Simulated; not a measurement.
**Hf$_{2}$Cu: density, localisation and related maps**

Input

```
crystal:
  lattice:
    - [-1.5843934784, 1.5843934784, 5.569159063]
    - [1.5843934784, -1.5843934784, 5.569159063]
    - [1.5843934784, 1.5843934784, -5.569159063]
  atoms:
    - { symbol: Hf, position: [0.3439021676, 0.3439021676, 0.0] }
    - { symbol: Hf, position: [0.6560978324, 0.6560978324, 0.0] }
    - { symbol: Cu, position: [0.0, 0.0, 0.0] }
basis:
  ecutwfc: 420
  ecutrho_ratio: 4
kpoints:
  mp_grid: { grid: [16, 16, 16] }
hamiltonian:
  xc: pbesol
scf:
  occupations: { method: gaussian, width: 0.05 }
output:
  forces: true
  stress: true
  eigenvalues: true
  eigenstates:
    nscf_kmesh: { grid: [26, 26, 26] }
    de_dk: true
    e_range: [-2.5, 2.5]
  write_density: true
  write_potential: true
  elf: true
  volumetric_format: npy
```

Launched as:

```sh
dft run input.yaml --threads 4 --pin off --max-ram 9216MiB --backend cpu --events-out ev --progress --plain --runs-dir out
```

Below, planes, directions and counts refer to the conventional cell (a = 3.17 Å, b = 3.17 Å, c = 11.14 Å, α = 90.00°, β = 90.00°, γ = 90.00°).

Space group I4/mmm; started from the Hf2Cu prototype; computed pressure about −4 GPa in this cell; computed without spin polarisation.

Level of theory: DFT PBEsol, scalar-relativistic, plane waves, PAW.

The density is the valence pseudo-density of a PAW calculation; it isn't the true density close to the nuclei.

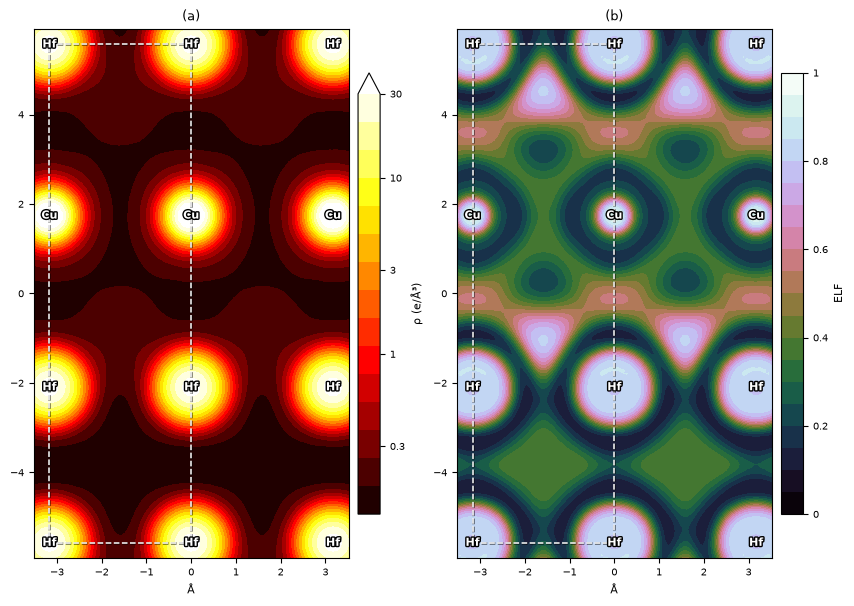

Figure 1. (a) valence electron density; (b) ELF on the (010) plane of the conventional cell.

**Read the bonding off the picture.**

The section cuts through Hf and Cu sites.
Cu–Cu (3.17 Å): ρ is about 0.17 e/Å³ halfway; the ELF is about 0.35 at the midpoint.
Hf–Hf (3.17 Å): ρ is about 0.19 e/Å³ halfway; the ELF is about 0.25 at the midpoint: no localised pair shows between them.
Between the atoms the lowest density in this plane is 0.12 e/Å³.
The ELF has a maximum of about 0.80 in the space between the atoms, 1.9 Å from four Hf atoms, on no atom or two-centre bond.
The features right at Hf and Cu lie inside the PAW spheres, where the map follows smoothed inner orbitals and isn't to be read closely.

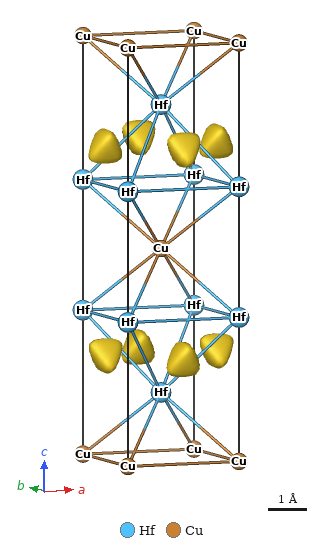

Figure 2. Isosurface of the electron localisation function at 0.65 (yellow), seen slightly off an axis. Only the valence region is drawn (cores and ρ < 0.01 e/Å³ removed). Sticks mark near contacts.

**What do the ELF domains correspond to?**

The ELF exceeds this value in four pockets between the atoms, centred on no nucleus (multi-centre or interstitial), counted in one cell of 6 atoms. Regions shared between cells count once. Profiles from the grid: Hf–Cu (2.84 Å): the ELF is about 0.25 at the midpoint (no localised pair shows between them). Hf–Hf (3.07 Å): the ELF is about 0.25 at the midpoint: no shared electron pair shows on this line.

**Does the calculation give a band gap?**

It is gapless in this calculation (a metal or semimetal).

Time and hardware: the PBEsol single point behind this (3 atoms in its input) took 49 s of wall time on 4 threads of Arm Neoverse V1, with a peak memory of 1.8 GiB. The host was shared, and the program was a development build.
